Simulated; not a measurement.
## GaN: single-point calculation

- system: GaN (F-43m, 2 atoms in the cell)
- method: DFT r2SCAN, scalar-relativistic, plane waves, PAW, no spin polarisation

The structure derives from a Materials Project entry. Figures and captions count atoms from 1; the log counts them from 0 in places.

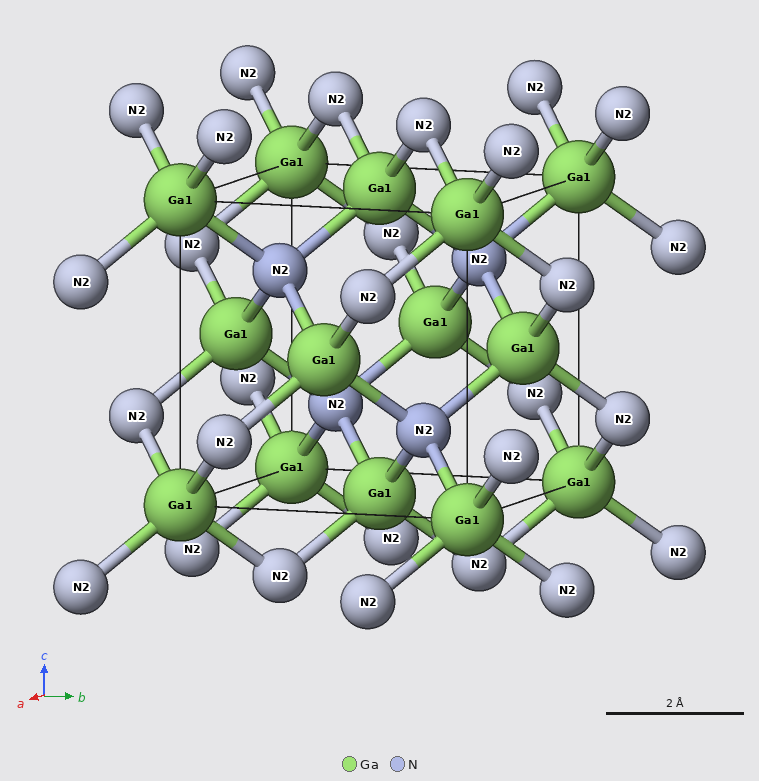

The structure (ball-and-stick view of the cell 4 times as large as that of the calculation, set on its symmetry axes, seen slightly off an axis; neighbours outside the cell are drawn fainter; atoms are numbered from 1 in the order of the input). An atom can appear more than once, as a periodic image.

## Input file
```yaml
crystal:
  lattice:
    - [0.0, 2.2535006075, 2.2535006075]
    - [2.2535006075, 0.0, 2.2535006075]
    - [2.2535006075, 2.2535006075, 0.0]
  atoms:
    - { symbol: Ga, position: [0.0, 0.0, 0.0] }
    - { symbol: "N", position: [0.75, 0.75, 0.75] }
basis:
  ecutwfc: 500
kpoints:
  mp_grid: { grid: [8, 8, 8] }
hamiltonian:
  xc: r2scan
scf:
  occupations: { method: gaussian, width: 0.1 }
output:
  forces: true
  stress: true
  eigenvalues: true
```

Hardware: 2 threads of Intel Xeon @ 2.50GHz (Skylake/Cascade Lake), 189 GiB of memory available, shared host.

Launch command:
```bash
dft run input.yaml --threads 2 --pin off --max-ram 5120MiB --backend cpu --events-out ev --progress --plain --runs-dir out
```

## What the program printed
```
Engine: dft, x86_64-unknown-linux-gnu
Pseudopotentials: kind: paw
Pseudopotential: Ga, paw, valence charge 13, recommended cutoff 500 eV (meta_gga), Ga.paw
Pseudopotential: N, paw, valence charge 5, recommended cutoff 500 eV (meta_gga), N.paw
Functional definition: r2SCAN
  parameter k0 = 0.174
  parameter k1 = 0.065
  parameter a1 = 4.9479
  exchange = r2scan_x(k0 = k0, k1 = k1, a1 = a1)
  correlation = r2scan_c
Crystal: 2 atoms, lattice volume = 22.888 Å³
Basis set: ecut = 500 eV, 561 PW (Γ), exchange–correlation on 96×96×96 points (64 copies of the dense FFT grid, shifted against one another)
Bands: 13, of which v1, the nominal top of the filled ones, is band 9 counted from 1 (8 counted from 0)
Symmetry: 24 space group operations
Space group: F-43m (ITA 216), of the structure as read, at distance tolerance 2.8e-5 Å
k-points: 29 of 512 (time reversal used)
Non-local potential: Ga, projectors of the file, l = 0: 2, l = 1: 2, l = 2: 3, l = 3: 1
Non-local potential: N, projectors of the file, l = 0: 2, l = 1: 2, l = 2: 1
PAW form: soft (Blöchl's): semilocal exchange-correlation on the pseudo side does not see the compensation charge
PAW frozen core: Ga, regenerated for the run's functional (the file was generated under x = pbe(κ = 0.804, μ = 0.2195149727645171), c = pbe(β = 0.06672455060314922))
PAW frozen core: N, regenerated for the run's functional (the file was generated under x = pbe(κ = 0.804, μ = 0.2195149727645171), c = pbe(β = 0.06672455060314922))
PAW one-centre angular grid: Ga, 590 points (default); XC on 160 Gauss nodes
PAW one-centre angular grid: N, 302 points (default); XC on 160 Gauss nodes
Initial density: superposition of atomic densities (neutral atoms: chi_scale 0, normalization atom), corrected by the library's trained network
Initial wavefunctions: pseudopotential atomic-orbital guess
Functional: x = r2scan, c = r2scan; τ floored in thin density (d = 2e-4 eV/Å³)
SCF iter   1: F=—  HF=-4176.341008 eV  |F-HF|=—  |Δ(HF+E_count)|=         —  Δρ=1.24e-2  dr2=1.34e-2  dr2_τ=9.35e-2  ethr=1.77e-3  ⟨swp⟩=4.6  Hψ=1889  notcnv=0
preconditioner: auto → none  [insulator: Δε(μ)=2.094 eV  Ē_g=19.879 eV  σ=0.100 eV  W_gap=1.00  n_scr=8 (ndim 8)  ℏωp=32.9 eV  f_vac=0.001  D(μ)=0.00/eV (n_scr^D=0)  ε∞_Penn≈3.7]
SCF iter   2: F=—  HF=-4176.372079 eV  |F-HF|=—  |Δ(HF+E_count)|=   3.11e-2  Δρ=4.54e-3  dr2=2.93e-3  dr2_τ=1.06e-4  ethr=7.45e-5  ⟨swp⟩=2.0  Hψ=986  notcnv=0
SCF iter   3: F=—  HF=-4176.372164 eV  |F-HF|=—  |Δ(HF+E_count)|=   8.47e-5  Δρ=3.15e-3  dr2=7.40e-4  dr2_τ=6.22e-5  ethr=1.63e-5  ⟨swp⟩=2.0  Hψ=607  notcnv=0
SCF iter   4: F=—  HF=-4176.372260 eV  |F-HF|=—  |Δ(HF+E_count)|=   9.56e-5  Δρ=7.59e-4  dr2=1.03e-4  dr2_τ=3.13e-5  ethr=4.11e-6  ⟨swp⟩=3.0  Hψ=639  notcnv=0
SCF iter   5: F=—  HF=-4176.372249 eV  |F-HF|=—  |Δ(HF+E_count)|=   1.09e-5  Δρ=1.44e-4  dr2=4.54e-6  dr2_τ=2.50e-7  ethr=5.71e-7  ⟨swp⟩=2.2  Hψ=508  notcnv=0
SCF iter   6: F=—  HF=-4176.372249 eV  |F-HF|=—  |Δ(HF+E_count)|=   6.24e-7  Δρ=9.89e-5  dr2=2.18e-6  dr2_τ=1.21e-7  ethr=2.52e-8  ⟨swp⟩=2.0  Hψ=566  notcnv=0
SCF iter   7: F=—  HF=-4176.372249 eV  |F-HF|=—  |Δ(HF+E_count)|=   2.98e-7  Δρ=4.73e-5  dr2=5.01e-7  dr2_τ=5.22e-9  ethr=1.21e-8  ⟨swp⟩=1.0  Hψ=377  notcnv=0
SCF iter   8: F=-4176.372249 eV  HF=-4176.372249 eV  |F-HF|=1.44e-8  |Δ(HF+E_count)|=   9.18e-8  Δρ=9.85e-6  dr2=2.28e-8  dr2_τ=1.84e-10  ethr=5.56e-10  ⟨swp⟩=2.9  Hψ=1319  notcnv=0
SCF 1 converged in 8 iterations: F = -4176.372249 eV  dr2 = 2.28e-8
  greatest PAW one-centre occupation: 0.995 electrons in one spin orbital (limit 2), on the Ga atom at site 0 (counted from 0), in its partial waves of l = 2
SCF converged after 8 iterations
Free energy (F): -4176.372249 eV
Harris-Foulkes:  -4176.372249 eV  (|F-HF|=1.44e-8)
Internal energy: -4176.372249 eV  (E = F + TS)
E sigma→0 (E₀):  -4176.372249 eV
Fermi energy:    10.440664 eV
--- Per-component energies (eV) ---
  E_band       = -16.509554
  E_kinetic    = 246.824031
  E_local      = -1953.239812  (includes V_loc(G=0)·N_el)
  E_nonlocal   = 476.355323
  E_hartree    = 900.716187
  E_xc         = -121.674477
  E_vxc        = -143.505772  (∫ρ·V_xc dr)
  E_paw        = -2137.235889  (= ΣΔE_a)
  E_vpaw       = -452.221085  (= ΣTr[D̂ρ^β])
  E_aug_tail   = -0.000024  (compensation charges beyond the density's cutoff)
  E_vtau       = 7.847121  (kinetic-family band-sum trace: ∫τ·v_τ [+ j·A + Jᵃ·Aᵃ] dr)
  E_ewald      = -1587.434954
  E_core_change = -0.682634  (= ΣΔE_core)
  E_smearing   = -0.000000  (= −TS)
  E_closure    = -0.000000  (closes the sum)
  Σ components = -4176.372249   (vs F -4176.372249, Δ=0.00e0)
--- Forces (eV/Å), atoms counted from 1 ---
  atom   1  Ga    -0.00000000     0.00000000     0.00000000
  atom   2  N      0.00000000    -0.00000000    -0.00000000
  max |Σ_I F_I| component: 3.47e-17 eV/Å
--- Stress (GPa, compression-positive) ---
       -1.185965       0.000000      -0.000000
       -0.000000      -1.185965       0.000000
       -0.000000       0.000000      -1.185965
  P = ⅓ Tr σ = -1.1860 GPa (-11.860 kbar)
--- Band table (eV; the first three rows and the last of 29) ---
  k-point 0: bands = ["-7.3544", "-4.5171", "-4.5171", "-4.5171", "-4.1751", "-4.1751", "9.3744", "9.3744", "9.3744", "11.5018", "20.3967", "20.3967", "20.3967"]
  k-point 1: bands = ["-7.1876", "-4.4958", "-4.4958", "-4.4493", "-4.1765", "-4.1765", "7.8411", "9.2084", "9.2084", "12.6603", "19.6873", "20.6425", "20.6425"]
  k-point 2: bands = ["-6.8075", "-4.4533", "-4.4533", "-4.1702", "-4.1702", "-4.1513", "5.4407", "8.8398", "8.8398", "13.9270", "18.8653", "20.8471", "20.8471"]
  k-point 28: bands = ["-6.2050", "-4.3501", "-4.3293", "-4.1741", "-4.1638", "-2.3654", "3.6178", "5.5800", "5.6814", "16.1032", "18.5126", "20.3295", "21.2368"]
```

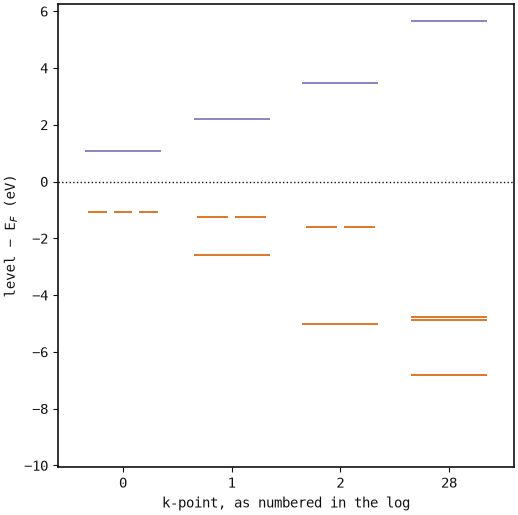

Kohn–Sham levels near the Fermi level (dotted) at the few k-points that the log prints; levels within 0.02 eV of each other stand side by side. Among these points the highest filled and lowest empty levels are 2.13 eV apart, which is the gap on the mesh.

## Summary

- outcome: converged
- space group (tolerance 0.01 Å): F-43m (216)
- electrons treated: 18
- free energy: −4176.3722 eV
- Fermi energy: 10.441 eV
- gap on the k-point mesh: 2.13 eV
- pressure: −1.19 GPa
- largest force (length of the vector): under 0.001 eV/Å
- wall time: 3.6 s (CPU time 6 s)
- peak memory: 0.37 GiB
